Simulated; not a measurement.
# Run report: SiC, geometry relaxation

The run: geometry relaxation of SiC (F-43m, 2 atoms in the cell). Method and program: DFT LDA, scalar-relativistic, plane waves, PAW, PAW set soft_1, no spin polarisation.

The structure derives from an entry of the Crystallography Open Database. Figures and captions count atoms from 1; the log counts them from 0 in places.

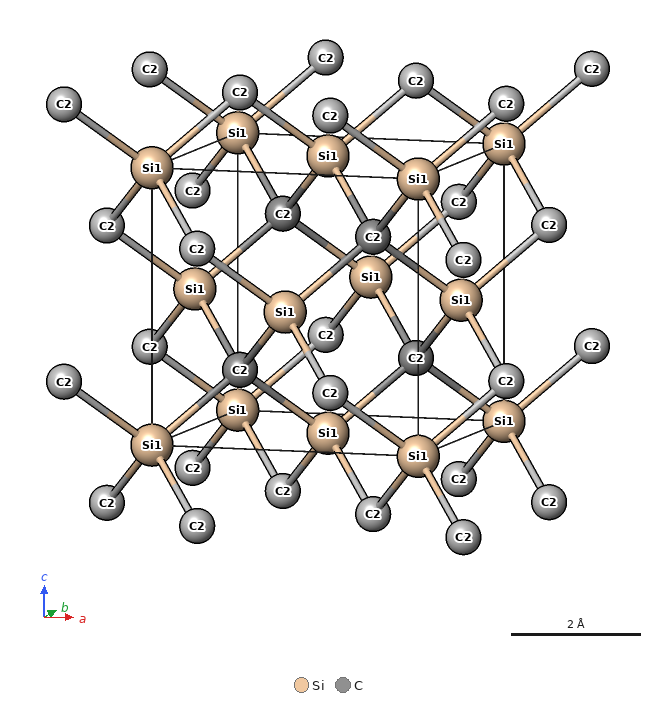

Fig. 1: The input geometry (ball-and-stick view of the cell 4 times as large as that of the calculation, set on its symmetry axes, seen slightly off an axis; neighbours outside the cell are drawn fainter; atoms are numbered from 1 in the order of the input). Near neighbours in the crystal (not all of them lie inside the picture): Si has 4 C at 1.88 Å; C has 4 Si at 1.88 Å.

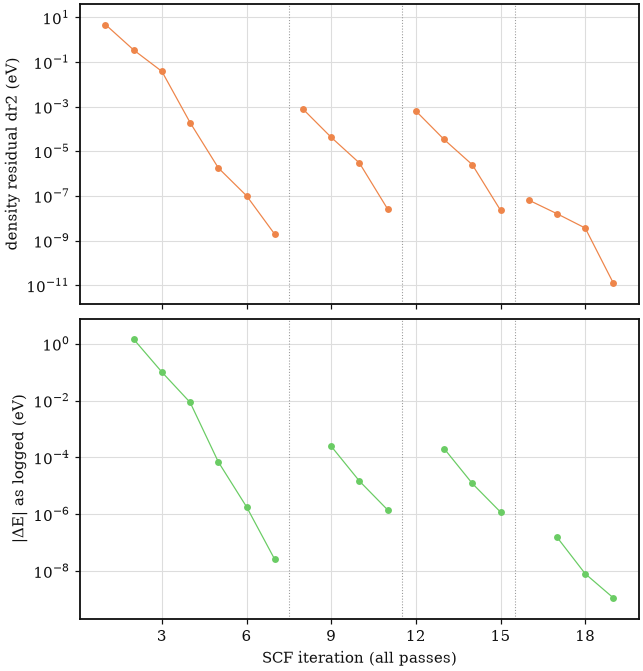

Fig. 2: Convergence of the self-consistent field: density residual dr2 and size of the energy change against the SCF iteration. The dotted lines part the SCF passes of the relaxation: geometry steps, rejected trials and re-solves on a re-selected basis. The passes take 7, 4, 4 and 4 iterations.

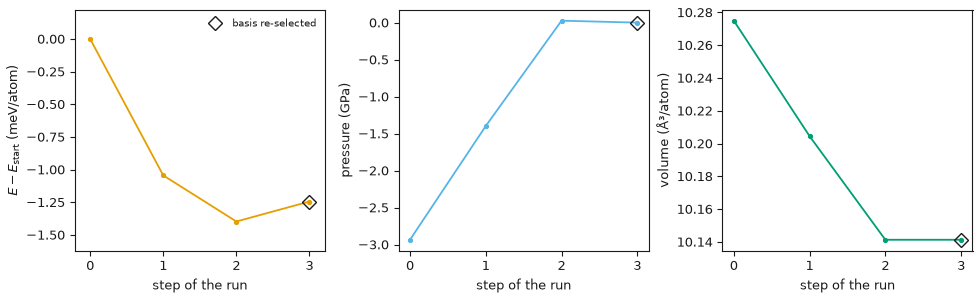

Fig. 3: Progress of the relaxation, step by step (the first geometry is step 0 here and step 1 in the log). The atoms keep their places relative to the cell (all moves are under 0.005 Å). Over 2 geometry steps the energy falls by 1.4 meV per atom. All forces vanish by symmetry, so only the cell relaxes. Pressure: −2.94 GPa at the start and 0.00 GPa at the end. A last SCF at the same geometry on a re-selected plane-wave basis shifts the energy by +0.2 meV per atom.

These pictures come from the run below.

## The input
```yaml
crystal:
  lattice:
    - [0.0, 2.174, 2.174]
    - [2.174, 0.0, 2.174]
    - [2.174, 2.174, 0.0]
  atoms:
    - { symbol: Si, position: [0.0, 0.0, 0.0] }
    - { symbol: C, position: [0.75, 0.75, 0.75] }
basis:
  ecutwfc: 420
kpoints:
  mp_grid: { grid: [12, 12, 12] }
hamiltonian:
  xc: lda
  pseudopotentials: { kind: paw, paw: { folder: soft_1 } }
scf:
  occupations: { method: gaussian, width: 0.02 }
output:
  forces: true
  stress: true
  eigenvalues: true
relax:
  adjacent_minimum: "off"
  f_tol: 0.005
  max_steps: 80
  cell: { stress_tol: 0.05 }
```

Launched with:
```bash
dft run input.yaml --threads 4 --pin off --max-ram 12288MiB --backend cpu --events-out ev --progress --plain --runs-dir out
```

## Log
```
Warning: [file] the record states the generating functional pbe (its physics header spells it `PBE`), which answers neither for hamiltonian.xc's functional nor for the lda family's — results may be inconsistent (PPs are generated against a specific XC)
Warning: [file] the record states the generating functional pbe (its physics header spells it `PBE`), which answers neither for hamiltonian.xc's functional nor for the lda family's — results may be inconsistent (PPs are generated against a specific XC)
Engine: dft, aarch64-unknown-linux-gnu
Pseudopotentials: kind: paw
Pseudopotential: Si, paw, valence charge 4, recommended cutoff 420 eV (normal), [file]
Pseudopotential: C, paw, valence charge 4, recommended cutoff 420 eV (normal), [file]
Functional definition: SPW92
  exchange = slater_x
  correlation = pw_c
Crystal: 2 atoms, lattice volume = 20.550 Å³
Basis set: ecut = 420 eV, 411 PW (Γ)
Bands: 8, of which v1, the nominal top of the filled ones, is band 4 counted from 1 (3 counted from 0)
Symmetry: 24 space group operations
Space group: F-43m (ITA 216), of the structure as read, at distance tolerance 2.7e-5 Å
k-points: 72 of 1728 (time reversal used)
Non-local potential: Si, projectors of the file, l = 0: 2, l = 1: 2, l = 2: 1
Non-local potential: C, projectors of the file, l = 0: 2, l = 1: 2, l = 2: 1
PAW form: soft (Blöchl's): semilocal exchange-correlation on the pseudo side does not see the compensation charge
PAW frozen core: Si, regenerated for the run's functional, and the local potential with it (the file was generated under x = pbe(κ = 0.804, μ = 0.2195149727645171), c = pbe(β = 0.06672455060314922))
PAW frozen core: C, regenerated for the run's functional, and the local potential with it (the file was generated under x = pbe(κ = 0.804, μ = 0.2195149727645171), c = pbe(β = 0.06672455060314922))
PAW one-centre angular grid: Si, 110 points (default); XC on 64 Gauss nodes
PAW one-centre angular grid: C, 110 points (default); XC on 64 Gauss nodes
Initial density: superposition of atomic densities (chi_scale 0.1, normalization cell, long waves kept (reshape's long-wave potential 0.00 eV rms))
Initial wavefunctions: pseudopotential atomic-orbital guess
Functional: x = slater, c = lda
SCF iter   1: F=—  HF=-853.758627 eV  |F-HF|=—  |Δ(HF+E_count)|=         —  Δρ=1.39e-1  dr2=4.80e0  ethr=3.10e-3  ⟨swp⟩=6.1  Hψ=4942  notcnv=0
preconditioner: auto → none  [insulator: Δε(μ)=3.337 eV  Ē_g=14.728 eV  σ=0.020 eV  W_gap=1.00  n_scr=0 (ndim 8)  ℏωp=23.2 eV  f_vac=0.000  D(μ)=0.00/eV (n_scr^D=0)  ε∞_Penn≈3.5]
SCF iter   2: F=—  HF=-852.312201 eV  |F-HF|=—  |Δ(HF+E_count)|=    1.45e0  Δρ=5.06e-2  dr2=3.48e-1  ethr=3.10e-3  ⟨swp⟩=3.1  Hψ=1995  notcnv=0
SCF iter   3: F=—  HF=-852.211221 eV  |F-HF|=—  |Δ(HF+E_count)|=   1.01e-1  Δρ=1.88e-2  dr2=3.83e-2  ethr=3.10e-3  ⟨swp⟩=2.3  Hψ=1209  notcnv=0
SCF iter   4: F=—  HF=-852.202568 eV  |F-HF|=—  |Δ(HF+E_count)|=   8.65e-3  Δρ=1.36e-3  dr2=1.95e-4  ethr=4.79e-4  ⟨swp⟩=2.0  Hψ=864  notcnv=0
SCF iter   5: F=—  HF=-852.202637 eV  |F-HF|=—  |Δ(HF+E_count)|=   6.94e-5  Δρ=1.65e-4  dr2=1.82e-6  ethr=2.43e-6  ⟨swp⟩=2.4  Hψ=860  notcnv=0
SCF iter   6: F=—  HF=-852.202639 eV  |F-HF|=—  |Δ(HF+E_count)|=   1.82e-6  Δρ=3.37e-5  dr2=1.03e-7  ethr=1.25e-9  ⟨swp⟩=6.5  Hψ=3201  notcnv=0
SCF iter   7: F=-852.202639 eV  HF=-852.202639 eV  |F-HF|=3.31e-10  |Δ(HF+E_count)|=   2.56e-8  Δρ=5.01e-6  dr2=1.94e-9  ethr=1.25e-9  ⟨swp⟩=4.0  Hψ=1684  notcnv=0
SCF 1 converged in 7 iterations: F = -852.202639 eV  dr2 = 1.94e-9
  greatest PAW one-centre occupation: 0.640 electrons in one spin orbital (limit 2), on the C atom at site 1 (counted from 0), in its partial waves of l = 0
relax step   1: F+E_penalty+E_count = -852.20263919 eV  Δ(F+E_penalty+E_count) = +0.000e0 eV  max|allowed force component| = 2.961e-16 eV/Å  Δτ_max = 0.0000 Å  P = -2.935 GPa  Ω = 20.550 Å³  (7 SCF iters, dr2 threshold 1.00e-7 eV, accepted)
Crystal: 2 atoms, lattice volume = 20.409 Å³
Initial density: handed on by an earlier stage of this run
Initial wavefunctions: those handed on with the density
iter 1 solved again at ethr=1.01e-5 eV; its pass at ethr=3.10e-3 eV (dr2=8.05e-4 eV) is discarded
SCF iter   1: F=—  HF=-852.204992 eV  |F-HF|=—  |Δ(HF+E_count)|=         —  Δρ=1.76e-3  dr2=7.85e-4  ethr=1.01e-5  ⟨swp⟩=1.0  Hψ=5036  notcnv=0
preconditioner: auto → none  [insulator: Δε(μ)=1.330 eV  Ē_g=14.049 eV  σ=0.020 eV  W_gap=1.00  n_scr=0 (ndim 8)  ℏωp=23.2 eV  f_vac=0.000  D(μ)=0.00/eV (n_scr^D=0)  ε∞_Penn≈3.7]
SCF iter   2: F=—  HF=-852.204744 eV  |F-HF|=—  |Δ(HF+E_count)|=   2.47e-4  Δρ=4.94e-4  dr2=4.27e-5  ethr=9.81e-6  ⟨swp⟩=2.3  Hψ=1101  notcnv=0
SCF iter   3: F=—  HF=-852.204730 eV  |F-HF|=—  |Δ(HF+E_count)|=   1.47e-5  Δρ=1.32e-4  dr2=3.02e-6  ethr=5.33e-7  ⟨swp⟩=2.6  Hψ=836  notcnv=0
SCF iter   4: F=-852.204728 eV  HF=-852.204728 eV  |F-HF|=9.28e-9  |Δ(HF+E_count)|=   1.42e-6  Δρ=1.46e-5  dr2=2.61e-8  ethr=2.50e-9  ⟨swp⟩=3.0  Hψ=2248  notcnv=0
SCF 2 converged in 4 iterations: F = -852.204728 eV  dr2 = 2.61e-8
  greatest PAW one-centre occupation: 0.641 electrons in one spin orbital (limit 2), on the C atom at site 1 (counted from 0), in its partial waves of l = 0
relax step   2: F+E_penalty+E_count = -852.20472824 eV  Δ(F+E_penalty+E_count) = -2.089e-3 eV  max|allowed force component| = 1.665e-16 eV/Å  Δτ_max = 0.0000 Å  P = -1.398 GPa  Ω = 20.409 Å³  energy of the carried Pulay correction = +1.805e-4 eV  (4 SCF iters, dr2 threshold 2.00e-7 eV, accepted)
Crystal: 2 atoms, lattice volume = 20.283 Å³
iter 1 solved again at ethr=8.29e-6 eV; its pass at ethr=3.10e-3 eV (dr2=6.63e-4 eV) is discarded
SCF iter   1: F=—  HF=-852.205652 eV  |F-HF|=—  |Δ(HF+E_count)|=         —  Δρ=1.60e-3  dr2=6.46e-4  ethr=8.29e-6  ⟨swp⟩=1.0  Hψ=5035  notcnv=0
preconditioner: auto → none  [insulator: Δε(μ)=1.323 eV  Ē_g=14.105 eV  σ=0.020 eV  W_gap=1.00  n_scr=0 (ndim 8)  ℏωp=23.3 eV  f_vac=0.000  D(μ)=0.00/eV (n_scr^D=0)  ε∞_Penn≈3.7]
SCF iter   2: F=—  HF=-852.205448 eV  |F-HF|=—  |Δ(HF+E_count)|=   2.05e-4  Δρ=4.47e-4  dr2=3.42e-5  ethr=8.08e-6  ⟨swp⟩=2.3  Hψ=1088  notcnv=0
SCF iter   3: F=—  HF=-852.205435 eV  |F-HF|=—  |Δ(HF+E_count)|=   1.21e-5  Δρ=1.22e-4  dr2=2.53e-6  ethr=4.28e-7  ⟨swp⟩=2.6  Hψ=836  notcnv=0
SCF iter   4: F=-852.205434 eV  HF=-852.205434 eV  |F-HF|=7.98e-9  |Δ(HF+E_count)|=   1.19e-6  Δρ=1.37e-5  dr2=2.30e-8  ethr=2.50e-9  ⟨swp⟩=6.0  Hψ=3096  notcnv=0
SCF 3 converged in 4 iterations: F = -852.205434 eV  dr2 = 2.30e-8
  greatest PAW one-centre occupation: 0.642 electrons in one spin orbital (limit 2), on the C atom at site 1 (counted from 0), in its partial waves of l = 0
relax step   3: F+E_penalty+E_count = -852.20543425 eV  Δ(F+E_penalty+E_count) = -7.060e-4 eV  max|allowed force component| = 1.388e-16 eV/Å  Δτ_max = 0.0000 Å  P = +0.027 GPa  Ω = 20.283 Å³  energy of the carried Pulay correction = +3.435e-4 eV  (4 SCF iters, dr2 threshold 2.00e-7 eV, accepted)
Initial wavefunctions: pseudopotential atomic-orbital guess (no wavefunctions were taken with the density)
iter 1 solved again at ethr=1.13e-7 eV; its pass at ethr=3.10e-3 eV (dr2=9.05e-6 eV) is discarded
SCF iter   1: F=—  HF=-852.205128 eV  |F-HF|=—  |Δ(HF+E_count)|=         —  Δρ=4.23e-5  dr2=6.59e-8  ethr=1.13e-7  ⟨swp⟩=3.1  Hψ=6813  notcnv=0
preconditioner: auto → none  [insulator: Δε(μ)=1.301 eV  Ē_g=14.098 eV  σ=0.020 eV  W_gap=1.00  n_scr=0 (ndim 8)  ℏωp=23.3 eV  f_vac=0.000  D(μ)=0.00/eV (n_scr^D=0)  ε∞_Penn≈3.7]
SCF iter   2: F=—  HF=-852.205128 eV  |F-HF|=—  |Δ(HF+E_count)|=   1.56e-7  Δρ=2.05e-5  dr2=1.62e-8  ethr=8.24e-10  ⟨swp⟩=2.1  Hψ=768  notcnv=0
SCF iter   3: F=—  HF=-852.205128 eV  |F-HF|=—  |Δ(HF+E_count)|=   8.05e-9  Δρ=4.50e-6  dr2=3.70e-9  ethr=2.02e-10  ⟨swp⟩=2.1  Hψ=857  notcnv=0
SCF iter   4: F=-852.205128 eV  HF=-852.205128 eV  |F-HF|=6.03e-12  |Δ(HF+E_count)|=   1.13e-9  Δρ=5.09e-7  dr2=1.24e-11  ethr=1.00e-12  ⟨swp⟩=4.9  Hψ=2762  notcnv=0
SCF 4 converged in 4 iterations: F = -852.205128 eV  dr2 = 1.24e-11
relax step   4: F+E_penalty+E_count = -852.20512849 eV  Δ(F+E_penalty+E_count) = +3.058e-4 eV  max|allowed force component| = 1.249e-16 eV/Å  Δτ_max = 0.0000 Å  P = +0.000 GPa  Ω = 20.283 Å³  stress off target by 1.56e-4 GPa  SCF on the basis re-selected at this cell (its energy is not comparable with the rows above)  (4 SCF iters)
basis re-selected at this cell: Δ(F+E_penalty+E_count) = +3.058e-4 eV, ΔP = -0.026 GPa vs the last step (what re-selecting the basis moved, of the pressure what is left beyond the Pulay correction that the steps carried, after the strain that the cell walked since its last selection, with what the two solves' SCF thresholds leave and, on support functions, any second-order correction that the steps lacked; it is no measure of the basis error at this ecutwfc). This SCF's stress stands 1.56e-4 GPa from its target on what of the cell is left free (relax.cell.stress_tol is 5.00e-2 GPa) and its largest allowed force component is 1.25e-16 eV/Å (relax.f_tol is 5.00e-3 eV/Å): within both
SCF converged after 4 iterations
Free energy (F): -852.205128 eV
Harris-Foulkes:  -852.205128 eV  (|F-HF|=6.03e-12)
Internal energy: -852.205128 eV  (E = F + TS)
E sigma→0 (E₀):  -852.205128 eV
Fermi energy:    10.148849 eV
--- Per-component energies (eV) ---
  E_band       = 28.636665
  E_kinetic    = 134.322727
  E_local      = -95.843617  (includes V_loc(G=0)·N_el)
  E_nonlocal   = 47.393894
  E_hartree    = 31.333584
  E_xc         = -105.213159
  E_vxc        = -109.128405  (∫ρ·V_xc dr)
  E_paw        = -577.658653  (= ΣΔE_a)
  E_vpaw       = -10.775147  (= ΣTr[D̂ρ^β])
  E_aug_tail   = 0.000048  (compensation charges beyond the density's cutoff)
  E_ewald      = -286.687114
  E_core_change = 0.147163  (= ΣΔE_core)
  E_smearing   = -0.000000  (= −TS)
  E_closure    = -0.000000  (closes the sum)
  Σ components = -852.205128   (vs F -852.205128, Δ=0.00e0)
--- Forces (eV/Å), atoms counted from 1 ---
  atom   1  Si    -0.00000000     0.00000000     0.00000000
  atom   2  C      0.00000000    -0.00000000    -0.00000000
  max |Σ_I F_I| component: 1.85e-17 eV/Å
--- Stress (GPa, compression-positive) ---
        0.000156       0.000000       0.000000
        0.000000       0.000156       0.000000
        0.000000       0.000000       0.000156
  P = ⅓ Tr σ = 0.0002 GPa (0.002 kbar)
--- Band table (eV; the first three rows and the last of 72) ---
  k-point 0: bands = ["-5.9826", "9.4985", "9.4985", "9.4985", "15.9936", "16.8324", "16.8324", "16.8324"]
  k-point 1: bands = ["-5.8442", "8.7781", "9.4027", "9.4027", "16.1793", "17.0094", "17.0094", "17.0192"]
  k-point 2: bands = ["-5.4329", "7.1311", "9.1653", "9.1653", "15.9719", "17.3509", "17.3509", "17.9499"]
  k-point 71: bands = ["-0.5314", "2.4325", "4.3866", "4.7080", "14.6655", "19.0194", "19.0452", "19.2108"]
--- Relaxed structure (3 steps of the walk, 3 accepted, 1 SCFs on fresh bases) ---
  F+E_penalty+E_count = -852.20512849 eV   max|allowed force component| = 1.249e-16 eV/Å   (the final SCF, on the basis selected at the relaxed cell)
  cell:  # Å, volume = 20.2826 Å³
    - [3.757836874260497e-34, 2.1645334801474854, 2.1645334801474854]
    - [2.1645334801474854, 1.6305190505265886e-33, 2.1645334801474854]
    - [2.1645334801474854, 2.1645334801474854, 2.0317795981171164e-33]
  atoms:
    - { symbol: Si, position: [1.0393085900922472e-34, -1.9252009288168266e-34, -1.9136658723230168e-34] }
    - { symbol: C, position: [0.7500000000000001, 0.7500000000000001, 0.7500000000000001] }
```

## Trajectory as extended XYZ (Å, eV, eV/Å), 4 frames, from step=1 to step=4
```
2
Lattice="0.0000 2.1740 2.1740 2.1740 0.0000 2.1740 2.1740 2.1740 0.0000" Properties=species:S:1:pos:R:3:forces:R:3 step=1 energy=-852.20264 pressure_GPa=-2.94
Si    0.0000    0.0000    0.0000    0.0000   0.0000   0.0000
C     3.2610    3.2610    3.2610    0.0000   0.0000   0.0000
2
Lattice="0.0000 2.1690 2.1690 2.1690 0.0000 2.1690 2.1690 2.1690 0.0000" Properties=species:S:1:pos:R:3:forces:R:3 step=2 energy=-852.20473 pressure_GPa=-1.40
Si    0.0000    0.0000    0.0000    0.0000   0.0000   0.0000
C     3.2535    3.2535    3.2535    0.0000   0.0000   0.0000
2
Lattice="0.0000 2.1645 2.1645 2.1645 0.0000 2.1645 2.1645 2.1645 0.0000" Properties=species:S:1:pos:R:3:forces:R:3 step=3 energy=-852.20543 pressure_GPa=0.03
Si    0.0000    0.0000    0.0000    0.0000   0.0000   0.0000
C     3.2468    3.2468    3.2468    0.0000   0.0000   0.0000
2
Lattice="0.0000 2.1645 2.1645 2.1645 0.0000 2.1645 2.1645 2.1645 0.0000" Properties=species:S:1:pos:R:3:forces:R:3 step=4 energy=-852.20513 pressure_GPa=0.00
Si    0.0000    0.0000    0.0000    0.0000   0.0000   0.0000
C     3.2468    3.2468    3.2468    0.0000   0.0000   0.0000
```

## Summary

| quantity | value |
| --- | --- |
| outcome | converged |
| space group (tolerance 0.01 Å) | F-43m (216) |
| electrons treated | 8 |
| free energy | −852.2051 eV |
| Fermi energy | 10.149 eV |
| gap on the k-point mesh | 1.30 eV |
| pressure | 0.00 GPa |
| final volume | 20.28 Å³ |
| largest force (length of the vector) at the end | under 0.001 eV/Å |
| final cell | a = 3.061 Å, b = 3.061 Å, c = 3.061 Å, α = 60.00°, β = 60.00°, γ = 60.00° |
| hardware | 4 threads of Arm Neoverse N1, 98 GiB of memory available, shared host |
| wall time | 3.9 s (CPU time 13 s) |
| peak memory | 0.28 GiB |

Warnings of the run: the PAW datasets were made with another functional.
